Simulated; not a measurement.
Single-point calculation, with input and output: LaP

LaP (Fm-3m, 2 atoms in the cell), computed with DFT, PBEsol, all-electron LAPW, Dirac equation with spin-orbit coupling; levels and slopes on a fine mesh.

The structure derives from an entry of the Crystallography Open Database. It belongs to a series of runs on one base structure; here: spin-orbit coupling on. Figures and captions count atoms from 1; the log counts them from 0 in places.

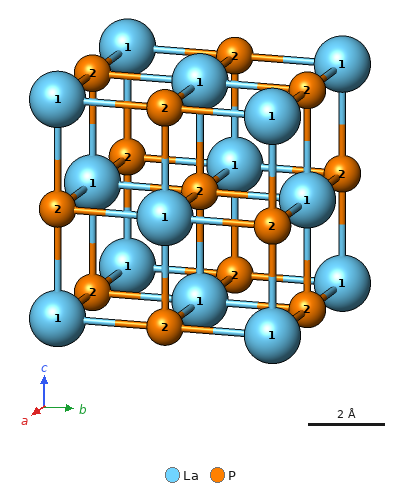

Figure 1. The structure as given in the input (ball-and-stick view of the cell 4 times as large as that of the calculation, set on its symmetry axes, seen slightly off an axis; atoms are numbered from 1 in the order of the input). Near neighbours in the crystal (not all of them lie inside the picture): La has 6 P at 2.99 Å; P has 6 La at 2.99 Å.

### The input
```yaml
crystal:
  lattice:
    - [0.0, 2.98924179808, 2.98924179808]
    - [2.98924179808, 0.0, 2.98924179808]
    - [2.98924179808, 2.98924179808, 0.0]
  atoms:
    - { symbol: La, position: [0.0, 0.0, 0.0] }
    - { symbol: P, position: [0.5, 0.5, 0.5] }
kpoints:
  mp_grid: { grid: [10, 10, 10] }
scf:
  occupations: { method: fermi_dirac, width: 0.05 }
hamiltonian:
  xc: pbesol
  pseudopotentials: { kind: all_electron, lapw: { basis_error: 0.001 } }
magnetization:
  noncollinear: true
  spin_orbit: true
output:
  forces: true
  stress: true
  eigenvalues: true
  eigenstates:
    nscf_kmesh: { grid: [12, 12, 12] }
    de_dk: true
    e_range: [-14, 14]
checkpoint:
  write: ck
  write_wavefunctions: false
```

Machine: 1 thread of Arm Neoverse V2, 112 GiB of memory available, shared host.

Launched with:
```bash
dft run input.yaml --threads 1 --pin off --max-ram 3072MiB --backend cpu --events-out ev --progress --plain --runs-dir out
```

### Output
```
LAPW: plane waves up to 6.374 Å⁻¹, error target 1.0e-3 eV per atom; Dirac's equation on spinors; P in spheres of 1.338 Å, 13 of its electrons in bands; La in spheres of 1.651 Å, 29 of its electrons in bands (how accurate: hamiltonian.pseudopotentials.lapw.basis_error, Limitations)
Engine: dft, aarch64-unknown-linux-gnu
Pseudopotentials: kind: all_electron
Pseudopotential: La, LAPW, valence charge 29, lapw/all_electron/dirac/gaussian/La, Dirac's equation, gaussian nucleus
Pseudopotential: P, LAPW, valence charge 13, lapw/all_electron/dirac/gaussian/P, Dirac's equation, gaussian nucleus
Functional definition: PBEsol
  exchange = pbesol_x
  correlation = pbesol_c
non-collinear run that drives no moment, with spin-orbit: no starting moment large enough to seed its density (crystal.atoms[].spin), no starting occupations that ask for one, no magnetisation constraint and no magnetic field, so the semilocal B_xc is pinned to zero
Crystal: 2 atoms, lattice volume = 53.421 Å³
Basis set: ecut = 154.79314167838962 eV, 259 PW (Γ), exchange–correlation at level 2
Bands: 52, of which v1, the nominal top of the filled ones, is band 42 counted from 1 (41 counted from 0)
Symmetry: 48 space group operations + 48 with time reversal
Magnetic group: BNS 225.117 (UNI 1619), of the structure as read, at distance tolerance 3.8e-5 Å
k-points: 47 of 1000
Non-local potential: La, projectors of the file, none
Non-local potential: P, projectors of the file, none
Initial density: superposition of atomic densities (chi_scale 0.1, normalization cell, long waves kept (reshape's long-wave potential 0.00 eV rms))
Initial wavefunctions: plane waves of lowest kinetic energy (no species holds an atomic orbital)
Functional: x = pbesol(κ = 0.804, μ = 0.12345679012345678), c = pbesol(β = 0.046)
iter 1 solved again at ethr=2.60e-3 eV; its pass at ethr=1.00e-1 eV (dr2=1.09e0 eV) is discarded
SCF iter   1: F=—  HF=-240431.339648 eV  |F-HF|=—  |Δ(HF+E_count)|=         —  Δρ=3.03e-2  dr2=1.09e0  dr2_m=0.00e0 (ungated)  ethr=2.60e-3  |M|=0.00e0 ∫|m|=0.00e0 μB  β_m=0.30  ⟨swp⟩=2.0  Hψ=15791  notcnv=0
preconditioner: auto → none  [insulator: Δε(μ)=0.202 eV  Ē_g=11.352 eV  σ=0.050 eV  W_gap=0.77  n_scr=14 (ndim 8)  ℏωp=19.0 eV  f_vac=0.000  D(μ)=0.03/eV (n_scr^D=0)  ε∞_Penn≈3.8]
iter 2 solved again at ethr=2.57e-4 eV; its pass at ethr=2.60e-3 eV (dr2=1.08e-1 eV) is discarded
SCF iter   2: F=—  HF=-240431.073307 eV  |F-HF|=—  |Δ(HF+E_count)|=   2.66e-1  Δρ=1.09e-2  dr2=1.07e-1  dr2_m=0.00e0 (ungated)  ethr=2.57e-4  |M|=0.00e0 ∫|m|=0.00e0 μB  β_m=0.34  ⟨swp⟩=2.0  Hψ=13169  notcnv=0
preconditioner: auto → Kerker (q_TF=auto, 2.621 Å⁻¹)  [metal: Δε(μ)=0.099 eV  Ē_g=11.016 eV  σ=0.050 eV  W_gap=0.41  n_scr=14 (ndim 8)  ℏωp=19.0 eV  f_vac=0.000  D(μ)=0.23/eV (n_scr^D=0)]
spin=Noncollinear: Kerker preconditioning applied to the charge; magnetization (m_x, m_y, m_z) channels mix plain (no charge-response kernel on spin).
SCF iter   3: F=—  HF=-240431.059906 eV  |F-HF|=—  |Δ(HF+E_count)|=   1.34e-2  Δρ=6.80e-3  dr2=3.88e-2  dr2_m=0.00e0 (ungated)  ethr=2.56e-4  |M|=0.00e0 ∫|m|=0.00e0 μB  β_m=0.46  ⟨swp⟩=2.0  Hψ=8013  notcnv=0
SCF iter   4: F=—  HF=-240431.057137 eV  |F-HF|=—  |Δ(HF+E_count)|=         —  Δρ=1.80e-3  dr2=2.10e-3  dr2_m=0.00e0 (ungated)  ethr=9.25e-5  |M|=0.00e0 ∫|m|=0.00e0 μB  β_m=0.56  ⟨swp⟩=2.0  Hψ=7842  notcnv=0
the basis was enlarged: its passes take 3.4 MiB over the memory plan, 1 of 1 planned eigensolver slots
SCF iter   5: F=—  HF=-240431.057597 eV  |F-HF|=—  |Δ(HF+E_count)|=   4.60e-4  Δρ=7.82e-4  dr2=6.07e-4  dr2_m=0.00e0 (ungated)  ethr=5.01e-6  |M|=0.00e0 ∫|m|=0.00e0 μB  β_m=0.78  ⟨swp⟩=2.0  Hψ=7905  notcnv=0
SCF iter   6: F=—  HF=-240431.057659 eV  |F-HF|=—  |Δ(HF+E_count)|=   6.26e-5  Δρ=2.46e-4  dr2=6.87e-5  dr2_m=0.00e0 (ungated)  ethr=1.45e-6  |M|=0.00e0 ∫|m|=0.00e0 μB  β_m=0.89  ⟨swp⟩=2.1  Hψ=7910  notcnv=0
SCF iter   7: F=—  HF=-240431.057666 eV  |F-HF|=—  |Δ(HF+E_count)|=   6.88e-6  Δρ=9.49e-5  dr2=6.82e-6  dr2_m=0.00e0 (ungated)  ethr=1.64e-7  |M|=0.00e0 ∫|m|=0.00e0 μB  β_m=0.95  ⟨swp⟩=2.0  Hψ=7905  notcnv=0
SCF iter   8: F=—  HF=-240431.057667 eV  |F-HF|=—  |Δ(HF+E_count)|=   7.06e-7  Δρ=2.18e-5  dr2=3.13e-7  dr2_m=0.00e0 (ungated)  ethr=1.62e-8  |M|=0.00e0 ∫|m|=0.00e0 μB  β_m=0.97  ⟨swp⟩=2.7  Hψ=7963  notcnv=0
SCF iter   9: F=—  HF=-240431.057667 eV  |F-HF|=—  |Δ(HF+E_count)|=   6.27e-8  Δρ=6.49e-6  dr2=3.00e-8  dr2_m=0.00e0 (ungated)  ethr=7.45e-10  |M|=0.00e0 ∫|m|=0.00e0 μB  β_m=0.99  ⟨swp⟩=2.3  Hψ=7923  notcnv=0
SCF iter  10: F=—  HF=-240431.057667 eV  |F-HF|=—  |Δ(HF+E_count)|=  2.91e-11  Δρ=3.22e-6  dr2=9.39e-9  dr2_m=0.00e0 (ungated)  ethr=7.14e-11  |M|=0.00e0 ∫|m|=0.00e0 μB  β_m=0.85  ⟨swp⟩=3.0  Hψ=8210  notcnv=0
SCF iter  11: F=—  HF=-240431.057667 eV  |F-HF|=—  |Δ(HF+E_count)|=   4.22e-9  Δρ=8.60e-7  dr2=5.73e-10  dr2_m=0.00e0 (ungated)  ethr=2.24e-11  |M|=0.00e0 ∫|m|=0.00e0 μB  β_m=0.93  ⟨swp⟩=2.6  Hψ=7969  notcnv=0
SCF iter  12: F=—  HF=-240431.057667 eV  |F-HF|=—  |Δ(HF+E_count)|=  5.82e-10  Δρ=1.85e-7  dr2=1.48e-11  dr2_m=0.00e0 (ungated)  ethr=9.30e-12 (applied; sched 1.36e-12)  |M|=0.00e0 ∫|m|=0.00e0 μB  β_m=0.84  ⟨swp⟩=2.0  Hψ=7904  notcnv=0
SCF iter  13: F=-240431.057667 eV  HF=-240431.057667 eV  |F-HF|=2.62e-10  |Δ(HF+E_count)|=  6.11e-10  Δρ=5.08e-8  dr2=1.00e-12  dr2_m=0.00e0 (ungated)  ethr=9.30e-12 (applied; sched 1.00e-12)  |M|=0.00e0 ∫|m|=0.00e0 μB  ⟨swp⟩=2.0  Hψ=7904  notcnv=0
SCF 1 converged in 13 iterations: F = -240431.057667 eV  dr2 = 1.00e-12
```

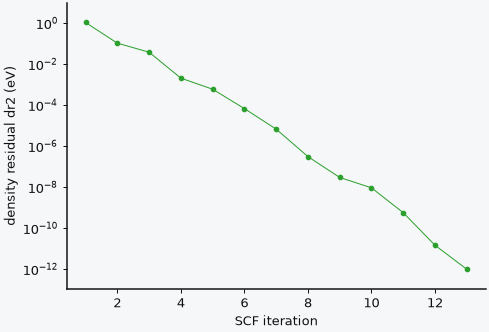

Figure 2. Convergence of the self-consistent field: density residual dr2 against the SCF iteration. The residual falls at every step.

```
NSCF: frozen V_eff on 72 k-points
SCF converged after 13 iterations
Magnetization: |M| = 0.0000 μB,  M = (+0.0000, +0.0000, +0.0000) μB
Absolute magnetization: 0.0000 μB (∫|m|)
  site 0: m = (+0.0000, +0.0000, +0.0000) μB, |m| = 0.0000 μB  (R = 1.65 Å)
  site 1: m = (+0.0000, +0.0000, +0.0000) μB, |m| = 0.0000 μB  (R = 1.34 Å)
Free energy (F): -240431.057667 eV
Harris-Foulkes:  -240431.057667 eV  (|F-HF|=2.62e-10)
Internal energy: -240431.055747 eV  (E = F + TS)
E sigma→0 (E₀):  -240431.056707 eV
Entropy (-TS):   -0.001920 eV (-0.960 meV/atom)
Fermi energy:    11.619749 eV
--- Per-component energies (eV) ---
  E_band       = -3354.319692
  E_kinetic    = 256636.308154
  E_xc         = -6081.494569
  E_electrostatic = -490985.869333  (all electrons and nuclei)
  E_smearing   = -0.001920  (= −TS)
  E_closure    = 0.000000  (closes the sum)
  E_atoms      = -240416.865012  (free atoms, spherical and without spin; not in F)
  Σ components = -240431.057667   (vs F -240431.057667, Δ=0.00e0)
  Basis errors (estimates in eV, not in F): energy 3.6e-4 per atom: plane waves 3.2e-4 (1.8e-4 summed), levels above the bands 1.9e-26, relativity 4.0e-8, radial functions 4.0e-5, core shells 8.3e-11; eigenvalues (radial functions only) 1.5e-6; not estimated: angular momenta, meshes, grids; target (lapw.basis_error) 1.0e-3; muffin-tin radii P 1.338 Å, La 1.651 Å
--- Forces (eV/Å), atoms counted from 1 ---
  atom   1  La    -0.00000000    -0.00000000    -0.00000000
  atom   2  P     -0.00000000     0.00000000     0.00000000
  max |Σ_I F_I| component: 3.10e-25 eV/Å
--- Stress (GPa, compression-positive) ---
       -0.032493       0.000000      -0.000000
        0.000000      -0.032493       0.000000
       -0.000000       0.000000      -0.032493
  P = ⅓ Tr σ = -0.0325 GPa (-0.325 kbar)
--- Band table (eV; the first three rows and the last of 47) ---
  k-point 0: bands = ["-246.2719", "-246.2719", "-192.0426", "-192.0426", "-174.8955", "-174.8955", "-174.8955", "-174.8955", "-154.5875", "-154.5875", "-105.9335", "-105.9335", "-105.0197", "-105.0197", "-105.0197", "-105.0197", "-85.9597", "-85.9597", "-85.9597", "-85.9597", "-82.9948", "-82.9948", "-82.9823", "-82.9823", "-82.9823", "-82.9823", "-19.9977", "-19.9977", "-5.2680", "-5.2680", "-2.7806", "-2.7806", "-2.7806", "-2.7806", "2.3855", "2.3855", "11.6361", "11.6361", "11.7364", "11.7364", "11.7364", "11.7364", "13.3059", "13.3059", "13.3059", "13.3059", "13.3950", "13.3950", "14.2506", "14.2506", "14.2506", "14.2506"]
  k-point 1: bands = ["-246.2719", "-246.2719", "-192.0426", "-192.0426", "-174.8955", "-174.8955", "-174.8955", "-174.8955", "-154.5875", "-154.5875", "-105.9335", "-105.9335", "-105.0197", "-105.0197", "-105.0197", "-105.0197", "-85.9597", "-85.9597", "-85.9597", "-85.9597", "-82.9948", "-82.9948", "-82.9823", "-82.9823", "-82.9823", "-82.9823", "-19.9924", "-19.9924", "-5.2903", "-5.2903", "-2.8508", "-2.8508", "-2.7866", "-2.7866", "2.5353", "2.5353", "11.2113", "11.2113", "11.3775", "11.3775", "11.4164", "11.4164", "13.3386", "13.3386", "13.4600", "13.4600", "13.5131", "13.5131", "14.4141", "14.4141", "14.4426", "14.4426"]
  k-point 2: bands = ["-246.2719", "-246.2719", "-192.0426", "-192.0426", "-174.8955", "-174.8955", "-174.8955", "-174.8955", "-154.5875", "-154.5875", "-105.9335", "-105.9335", "-105.0197", "-105.0197", "-105.0197", "-105.0197", "-85.9597", "-85.9597", "-85.9597", "-85.9597", "-82.9948", "-82.9948", "-82.9823", "-82.9823", "-82.9823", "-82.9823", "-19.9786", "-19.9786", "-5.3505", "-5.3505", "-3.0173", "-3.0173", "-2.8022", "-2.8022", "2.9241", "2.9241", "10.2808", "10.2808", "10.8062", "10.8062", "10.8306", "10.8306", "13.4085", "13.4085", "13.8137", "13.8137", "13.8493", "13.8493", "14.6028", "14.6028", "14.6490", "14.6490"]
  k-point 46: bands = ["-246.2719", "-246.2719", "-192.0426", "-192.0426", "-174.8955", "-174.8955", "-174.8955", "-174.8955", "-154.5875", "-154.5875", "-105.9335", "-105.9335", "-105.0197", "-105.0197", "-105.0197", "-105.0197", "-85.9597", "-85.9597", "-85.9597", "-85.9597", "-82.9948", "-82.9948", "-82.9823", "-82.9823", "-82.9823", "-82.9823", "-19.9245", "-19.9245", "-5.5303", "-5.5303", "-3.2375", "-3.2375", "-3.1342", "-3.1342", "3.1648", "3.1648", "10.0118", "10.0118", "10.5249", "10.5249", "10.7562", "10.7562", "13.3551", "13.3551", "14.1943", "14.1943", "14.5725", "14.5725", "14.7630", "14.7630", "14.8058", "14.8058"]
--- Fermi surface from the table of eigenstates, both spin states counted (twice the sheets' area in a run without spin) ---
  How far the three rows differ hints at the mesh's error and does not bound it.
  reading                E - E_F (eV)   area (Å⁻²)  resistivity times mean free path along x, y, z (Ω·m²), under one mean free path over the surface
  by tetrahedra                0.0267        0.688  4.4407e-14  4.4407e-14  4.4407e-14
  by the states' slopes       -0.0049        1.717  1.7808e-14  1.7808e-14  1.7808e-14
  on every second point  not read: on its mesh, or on one of the eight of every second point, the electrons fill whole bands (an insulator's do; a metal wants a denser output.eigenstates.nscf_kmesh)
```

### Results in brief

```csv
quantity,value
outcome,converged
space group (tolerance 0.01 Å),Fm-3m (225)
electrons in bands (core shells apart),42
free energy,−240431.0577 eV
Fermi energy,11.620 eV
net moment of the cell,0.00 μB
integrated absolute moment,0.00 μB
pressure,−0.03 GPa
largest force (length of the vector),under 0.001 eV/Å
wall time,2.6 min
peak memory,0.45 GiB
```
